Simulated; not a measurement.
# B₂H₂+ (quartet): a spread of methods, bases and active spaces

What do other methods, bases and active spaces give for B₂H₂+ (quartet) at this geometry, and how long do they take?

Computed with an electronic-structure code, Gaussian basis. Level: the settings change from run to run.

## 1. What is computed

The geometry is a PBE0/def2-TZVP stationary point (not a proven minimum) of the parent state, kept for this charge and spin.

4 atoms, charge 1, spin multiplicity 4.

Atoms are counted from 1 here; the program's logs count them from 0.

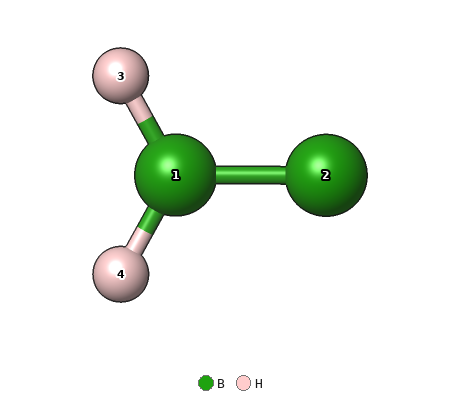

The structure; boron green, hydrogen pink; atoms are numbered from 1 in the order of the file.

## 2. HF/6-31G

Contents of in.yaml:

```yaml
crystal:
  periodic: [false, false, false]
  atoms:
    - {symbol: B, position_ang: [0.000000, 0.000000, 0.675628]}
    - {symbol: B, position_ang: [0.000000, 0.000000, -0.909454]}
    - {symbol: H, position_ang: [0.000000, 1.047868, 1.253990]}
    - {symbol: H, position_ang: [0.000000, -1.047868, 1.253990]}
basis:
  gaussian: {orbitals: 6-31G, point_charges: [{charge: -0.50, position_ang: [4.574, 0.921, 0.837]}]}
total_charge: 1
magnetization: {spin_polarized: true, initial_magnetization: 3}
hamiltonian: {xc: hf}
output: {orbitals: {seedname: orbitals}}
```

Launch:

```bash
dft run in.yaml --threads 1 --pin off --events-out ev --progress --plain --max-ram 2393MiB
```

What it wrote:

```text
Functional definition: HF
  name "HF"
  cite "Fock, Z. Phys. 61, 126 (1930) doi:10.1007/BF01340294"
  parent pbe
  exchange = exact_x
  correlation = 0
316 factors; integrals over basis functions are off by at most 2.6e-4 eV
mean field evaluation 1: about -1358.8503 eV, gradient 9.9e0 eV
mean field evaluation 2: about -1358.8576 eV, gradient 9.9e0 eV
mean field evaluation 4: about -1360.0007 eV, gradient 1.5e0 eV
mean field evaluation 8: about -1360.0802 eV, gradient 1.7e-1 eV
mean field evaluation 16: about -1360.1537 eV, gradient 8.0e-2 eV
mean field evaluation 32: about -1359.5704 eV, gradient 5.4e0 eV
mean field evaluation 64: about -1360.0183 eV, gradient 1.6e0 eV
mean field evaluation 96: about -1359.8055 eV, gradient 3.4e0 eV
mean field -1360.15481005 eV, -49.9847673231 hartree, gradient 1.7e-5 eV, S^2 3.760262; 5 other end points of the search recorded, 0 dependent functions left out
reference -1360.15481005 eV, -49.9847673231 hartree; 7, 4 occupied and 15, 18 virtual orbitals, 316 factors
Total energy: -1360.15481005 eV, -49.9847673231 hartree
```

Wall time 0.43 s (1 thread of Arm Neoverse N1, shared host).

From the report: ⟨S²⟩ of the determinant 3.760 (pure quartet: 3.75).

## 3. CCSD(T)/6-31G

in.yaml, as its differences from that of step 2:

```diff
@@ -8,6 +8,7 @@
 basis:
-  gaussian: {orbitals: 6-31G, point_charges: [{charge: -0.50, position_ang: [4.574, 0.921, 0.837]}]}
+  gaussian: {orbitals: 6-31G, point_charges: [{charge: 0.50, position_ang: [4.096, -0.687, 0.333]}]}
 total_charge: 1
 magnetization: {spin_polarized: true, initial_magnetization: 3}
-hamiltonian: {xc: hf}
-output: {orbitals: {seedname: orbitals}}
+hamiltonian: {xc: {name: B3LYP}}
+correlation: {method: ccsd_t, electrons: all}
+output: {forces: true}
```

Same command.

What it wrote, shortened:

```text
Functional definition: B3LYP
  name "B3LYP"
  cite "Stephens, Devlin, Chabalowski & Frisch, J. Phys. Chem. 98, 11623 (1994) doi:10.1021/j100096a001"
  cite "Becke, Phys. Rev. A 38, 3098 (1988) doi:10.1103/PhysRevA.38.3098"
  cite "Lee, Yang & Parr, Phys. Rev. B 37, 785 (1988) doi:10.1103/PhysRevB.37.785"
  cite "Vosko, Wilk & Nusair, Can. J. Phys. 58, 1200 (1980) doi:10.1139/p80-159"
[...]
316 factors; integrals over basis functions are off by at most 2.6e-4 eV
[...]
mean field -1365.78477362 eV, -50.1916646684 hartree, gradient 5.1e-6 eV, S^2 3.754308; 2 other end points of the search recorded, 0 dependent functions left out
reference -1356.78470483 eV, -49.8609182407 hartree; 7, 4 occupied and 15, 18 virtual orbitals, 316 factors
second order -1.91965888 eV of doubles, -0.13445336 eV of singles
cycle   1  -2.46841478 eV  change   -4.1e-1 eV  update   5.6e-2
[...]
cycle  21  -2.69928998 eV  change   -6.4e-8 eV  update   2.8e-7
perturbative correction -0.06020406 eV, -0.0022124584 hartree
[...]
Total energy: -1359.54419887 eV, -49.9623277762 hartree
Atom 0 at     0.000000     0.000000     0.675628 Å, force    -0.055399    -0.806097    -3.233281 eV/Å
Atom 1 at     0.000000     0.000000    -0.909454 Å, force    -0.145471     0.191745    -1.959688 eV/Å
Atom 2 at     0.000000     1.047868     1.253990 Å, force    -0.057044     1.359643     2.641836 eV/Å
Atom 3 at     0.000000    -1.047868     1.253990 Å, force    -0.077418    -0.694260     2.541875 eV/Å
Dipole moment:    -0.050202     0.061132     0.113107 e Å
```

Run time: 3.2 s. Hardware: 1 thread of Arm Neoverse N1, shared host.

From the report: ⟨S²⟩ of the determinant 3.754 (pure quartet: 3.75); correlation -2.7595 eV; T1 0.018; largest double amplitude 0.06. The orbitals are Kohn-Sham ones, so correlation energy and T1 don't compare with those on Hartree-Fock orbitals.

## 4. CCSDT on ROHF/6-31G

Contents of in.yaml:

```yaml
crystal:
  periodic: [false, false, false]
  atoms:
    - {symbol: B, position_ang: [0.000000, 0.000000, 0.675628]}
    - {symbol: B, position_ang: [0.000000, 0.000000, -0.909454]}
    - {symbol: H, position_ang: [0.000000, 1.047868, 1.253990]}
    - {symbol: H, position_ang: [0.000000, -1.047868, 1.253990]}
basis:
  gaussian: {orbitals: 6-31G, fitting: {mean_field: def2-universal-jkfit}}
total_charge: 1
magnetization: {spin_polarized: false, initial_magnetization: 3}
correlation: {method: ccsdt, electrons: outside_noble_gas}
accuracy: high
```

The command is unchanged.

What it wrote, shortened:

```text
Functional definition: HF
  name "HF"
  cite "Fock, Z. Phys. 61, 126 (1930) doi:10.1007/BF01340294"
  parent pbe
[...]
186 factors; integrals over basis functions are off by at most 4.9e-2 eV
[...]
mean field -1358.58065956 eV, -49.9269183598 hartree, gradient 1.4e-8 eV, S^2 3.750000; 9 other end points of the search recorded, 0 dependent functions left out
[...]
determinant -1358.58065956 eV, -49.9269183598 hartree, with singles and doubles -1360.99761588 eV, -50.0157398663 hartree
determinant -1358.52909186 eV, -49.9250232819 hartree, with singles and doubles -1360.87426494 eV, -50.0112068028 hartree
determinant -1358.45348139 eV, -49.9222446483 hartree, with singles and doubles -1360.92159180 eV, -50.0129460330 hartree
determinant -1358.44201987 eV, -49.9218234452 hartree, with singles and doubles -1361.04378609 eV, -50.0174365904 hartree
determinant -1358.58065956 eV, -49.9269183598 hartree, with singles and doubles -1361.02464782 eV, -50.0167332718 hartree
determinant -1358.52909186 eV, -49.9250232819 hartree, with singles and doubles -1360.87559243 eV, -50.0112555874 hartree
determinant -1358.45348139 eV, -49.9222446483 hartree, with singles and doubles -1360.98731544 eV, -50.0153613321 hartree
determinant -1358.44201987 eV, -49.9218234452 hartree, with singles and doubles -1361.04428835 eV, -50.0174550478 hartree
2 core orbitals not correlated: weight in the atoms' cores, before any rotation towards them, 1.000 or more for the frozen orbitals, at most 0.000 for the correlated occupied ones
reference -1358.44201987 eV, -49.9218234452 hartree; 5, 2 occupied and 15, 18 virtual orbitals, 186 factors
second order -1.80610608 eV of doubles, -0.08906672 eV of singles
cycle   1  -2.33929366 eV  change   -4.4e-1 eV  update   6.2e-2
[...]
cycle  29  -2.68594307 eV  change   3.6e-10 eV  update  7.6e-10
Total energy: -1361.12796294 eV, -50.0205300324 hartree
```

It took 3.3 s on 1 thread of Arm Neoverse N1, shared host.

From the report: correlation -2.6859 eV; T1 0.026; largest double amplitude 0.07.

## 5. BCCD on UHF/6-31G

Contents of in.yaml:

```yaml
crystal:
  periodic: [false, false, false]
  atoms:
    - {symbol: B, position_ang: [0.000000, 0.000000, 0.675628]}
    - {symbol: B, position_ang: [0.000000, 0.000000, -0.909454]}
    - {symbol: H, position_ang: [0.000000, 1.047868, 1.253990]}
    - {symbol: H, position_ang: [0.000000, -1.047868, 1.253990]}
basis:
  gaussian: {orbitals: 6-31G}
total_charge: 1
magnetization: {spin_polarized: true, initial_magnetization: 3}
correlation: {method: bccd, electrons: all, diis_vectors: 12}
```

Same command.

What it wrote, shortened:

```text
Functional definition: HF
  name "HF"
  cite "Fock, Z. Phys. 61, 126 (1930) doi:10.1007/BF01340294"
  parent pbe
[...]
316 factors; integrals over basis functions are off by at most 2.6e-4 eV
[...]
mean field -1358.65983893 eV, -49.9298281480 hartree, gradient 1.5e-6 eV, S^2 3.760075; 15 other end points of the search recorded, 0 dependent functions left out
determinant -1358.65983893 eV, -49.9298281480 hartree, with singles and doubles -1361.05904770 eV, -50.0179974440 hartree
determinant -1358.60662726 eV, -49.9278726553 hartree, with singles and doubles -1361.10946294 eV, -50.0198501698 hartree
determinant -1358.60617248 eV, -49.9278559421 hartree, with singles and doubles -1360.93733590 eV, -50.0135246178 hartree
determinant -1358.60090381 eV, -49.9276623222 hartree, with singles and doubles -1360.96458584 eV, -50.0145260347 hartree
[...]
determinant -1355.64945220 eV, -49.8191984760 hartree, with singles and doubles -1357.99156584 eV, -49.9052695648 hartree
determinant -1355.58445957 eV, -49.8168100411 hartree, with singles and doubles -1358.09961212 eV, -49.9092401923 hartree
determinant -1358.65983893 eV, -49.9298281480 hartree, with singles and doubles -1361.08551594 eV, -50.0189701340 hartree
determinant -1358.60662726 eV, -49.9278726553 hartree, with singles and doubles -1361.10980949 eV, -50.0198629053 hartree
determinant -1358.60617248 eV, -49.9278559421 hartree, with singles and doubles -1360.93863280 eV, -50.0135722782 hartree
determinant -1358.60090381 eV, -49.9276623222 hartree, with singles and doubles -1361.02399367 eV, -50.0167092322 hartree
reference -1358.60662726 eV, -49.9278726553 hartree; 7, 4 occupied and 15, 18 virtual orbitals, 316 factors
second order -1.78530503 eV of doubles, -0.00000000 eV of singles
cycle   1  -2.50351157 eV  change   -3.3e-4 eV  update   3.4e-3
[...]
cycle   8  -2.50241493 eV  change   -5.2e-6 eV  update   7.8e-6
Total energy: -1361.10904220 eV, -50.0198347079 hartree
```

It took 3.1 s on 1 thread of Arm Neoverse N1, shared host.

From the report: ⟨S²⟩ of the determinant 3.769 (pure quartet: 3.75); correlation -2.5024 eV; largest double amplitude 0.06.

## 6. CASSCF(9,7)/6-31G*

in.yaml, as its differences from that of step 5:

```diff
@@ -8,5 +8,5 @@
 basis:
-  gaussian: {orbitals: 6-31G}
+  gaussian: {orbitals: "6-31G*"}
 total_charge: 1
-magnetization: {spin_polarized: true, initial_magnetization: 3}
-correlation: {method: bccd, electrons: all, diis_vectors: 12}
+magnetization: {spin_polarized: false, initial_magnetization: 3}
+correlation: {active_space: {window: {electrons: 9, orbitals: 7}, states: [{multiplicity: 4, weights: [0.5, 1, 1]}], root: 0}}
```

Same command.

What it wrote, shortened:

```text
Functional definition: HF
  name "HF"
  cite "Fock, Z. Phys. 61, 126 (1930) doi:10.1007/BF01340294"
  parent pbe
[...]
613 factors; integrals over basis functions are off by at most 2.3e-7 eV
[...]
mean field -1359.10057482 eV, -49.9460248933 hartree, gradient 3.0e-6 eV, S^2 3.750000; 7 other end points of the search recorded, 0 dependent functions left out
reference -1359.10057482 eV, -49.9460248933 hartree; 7, 4 occupied and 27, 30 virtual orbitals, 613 factors
state -1359.05870310 eV, -49.9444861358 hartree
state -1358.91725452 eV, -49.9392879965 hartree
state -1357.46824109 eV, -49.8860377352 hartree
an earlier search ended where averaged states of different weights were degenerate, so these states were given the mean of their weights and the orbitals were optimised with it; in the result, neighbours among these states lie up to 1.4e-1 eV apart
Total energy: -1359.05870310 eV, -49.9444861358 hartree
```

Run time: 3.8 s. Hardware: 1 thread of Arm Neoverse N1, shared host.

From the report: 245 determinants; active occupations (of the averaged states) 2.00, 1.99, 1.69, 1.30, 1.00, 0.60, 0.42.

## 7. BCCD on UHF/6-31++G**

Contents of in.yaml:

```yaml
crystal:
  periodic: [false, false, false]
  atoms:
    - {symbol: B, position_ang: [0.000000, 0.000000, 0.675628]}
    - {symbol: B, position_ang: [0.000000, 0.000000, -0.909454]}
    - {symbol: H, position_ang: [0.000000, 1.047868, 1.253990]}
    - {symbol: H, position_ang: [0.000000, -1.047868, 1.253990]}
basis:
  gaussian: {orbitals: "6-31++G**"}
total_charge: 1
magnetization: {spin_polarized: true, initial_magnetization: 3}
correlation: {method: bccd, electrons: outside_noble_gas}
output: {forces: true}
```

Same command.

What it wrote, shortened:

```text
Functional definition: HF
  name "HF"
  cite "Fock, Z. Phys. 61, 126 (1930) doi:10.1007/BF01340294"
  parent pbe
[...]
446 factors; integrals over basis functions are off by at most 1.6e-3 eV
[...]
mean field -1359.27300609 eV, -49.9523616256 hartree, gradient 1.5e-6 eV, S^2 3.758940; 15 other end points of the search recorded, 0 dependent functions left out
determinant -1359.27300609 eV, -49.9523616256 hartree, with singles and doubles -1362.58235445 eV, -50.0739779347 hartree
determinant -1359.23514515 eV, -49.9509702615 hartree, with singles and doubles -1362.65914512 eV, -50.0767999395 hartree
determinant -1359.22195166 eV, -49.9504854096 hartree, with singles and doubles -1362.63150335 eV, -50.0757841235 hartree
determinant -1359.15405113 eV, -49.9479901114 hartree, with singles and doubles -1362.73815773 eV, -50.0797035993 hartree
[...]
2 core orbitals not correlated: weight in the atoms' cores, before any rotation towards them, 1.000 or more for the frozen orbitals, at most 0.000 for the correlated occupied ones
reference -1359.15405113 eV, -49.9479901114 hartree; 5, 2 occupied and 43, 46 virtual orbitals, 446 factors
second order -2.77746650 eV of doubles, -0.00000000 eV of singles
cycle   1  -3.57149195 eV  change    1.7e-3 eV  update   4.3e-3
[...]
cycle  12  -3.57001214 eV  change   -3.7e-8 eV  update   5.0e-7
[...]
Total energy: -1362.72406328 eV, -50.0791856379 hartree
Atom 0 at     0.000000     0.000000     0.675628 Å, force    -0.000000     0.000102    -3.596479 eV/Å
Atom 1 at     0.000000     0.000000    -0.909454 Å, force     0.000000    -0.000024    -1.233268 eV/Å
Atom 2 at     0.000000     1.047868     1.253990 Å, force     0.000000     0.820145     2.414870 eV/Å
Atom 3 at     0.000000    -1.047868     1.253990 Å, force     0.000000    -0.820224     2.414877 eV/Å
Dipole moment:    -0.000000    -0.000005     0.155123 e Å
```

Wall time 15 s (1 thread of Arm Neoverse N1, shared host).

From the report: ⟨S²⟩ of the determinant 3.774 (pure quartet: 3.75); correlation -3.5700 eV; largest double amplitude 0.05.

## 8. All runs side by side

Where basis and cores are those of an earlier FCI/6-31G run (-1361.1315 eV), and the state is the same kind, the miss against it is given.

```tsv
level	correlated	functions	energy (eV)	from FCI (meV)	time
HF/6-31G (beside a point charge)		22	-1360.1548		0.43 s
CCSD(T)/6-31G (beside a point charge, on B3LYP orbitals)	all	22	-1359.5442		3.2 s
CCSDT on ROHF/6-31G	outside noble gas	22	-1361.1280	3.6	3.3 s
BCCD on UHF/6-31G	all	22	-1361.1090		3.1 s
CASSCF(9,7)/6-31G* (lowest root of an average)		34	-1359.0587		3.8 s
BCCD on UHF/6-31++G**	outside noble gas	50	-1362.7241		15 s
```

## 9. Outcome

```
quantity                                     value
    runs                                         6
quickest  HF/6-31G (beside a point charge), 0.43 s
 slowest               BCCD on UHF/6-31++G**, 15 s
```

Total energies in different bases, with other cores or another treatment of relativity can't be set against each other. BCCD on UHF/6-31++G** took 35 times as long as HF/6-31G (beside a point charge); the jobs differ in more than the method.
